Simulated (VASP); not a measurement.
# How the atoms sit in NiTe₂

NiTe₂ (space group P3̄m1, No. 164), with a = 3.792 Å and c = 5.098 Å. This is the relaxed structure, by PBEsol+U in VASP.

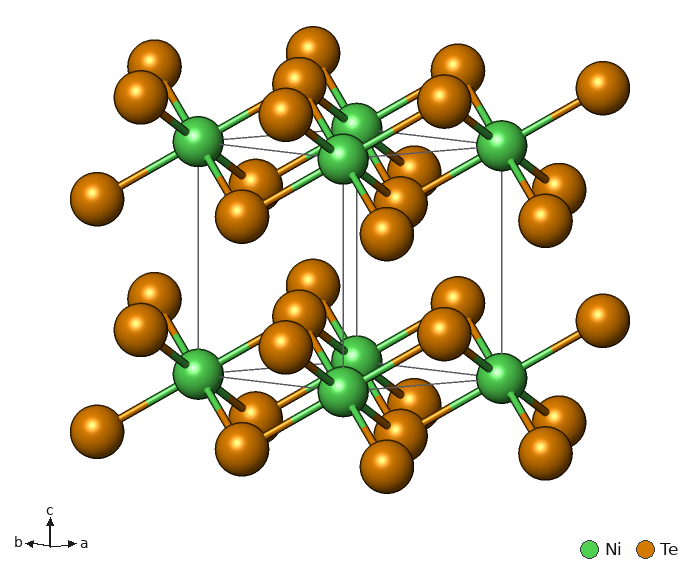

The frame is the conventional cell. Atoms beyond the cell are drawn where they complete the neighbours of those inside.

Each Ni has six Te neighbours, 2.54 Å away, at the corners of a distorted octahedron. The NiTe₆ octahedra share edges with one another. Each Te is bound to three Ni. The bonds drawn link the atoms into layers; none run from one layer to the next.

With 1 formula unit in a cell of 63.5 Å³ the density is 8.21 g/cm³. The relaxed cell's volume is 7.7 % smaller than the measured one.

Measured cost: 3.3 min on 8 MPI ranks of Intel Xeon Platinum 8175M at 2.50GHz (Skylake/Cascade Lake), shared host (VASP, cell relaxation, PBEsol+U, spin-polarised, NiTe2, 3 atoms, k-mesh 8×8×5, cutoff 400 eV).
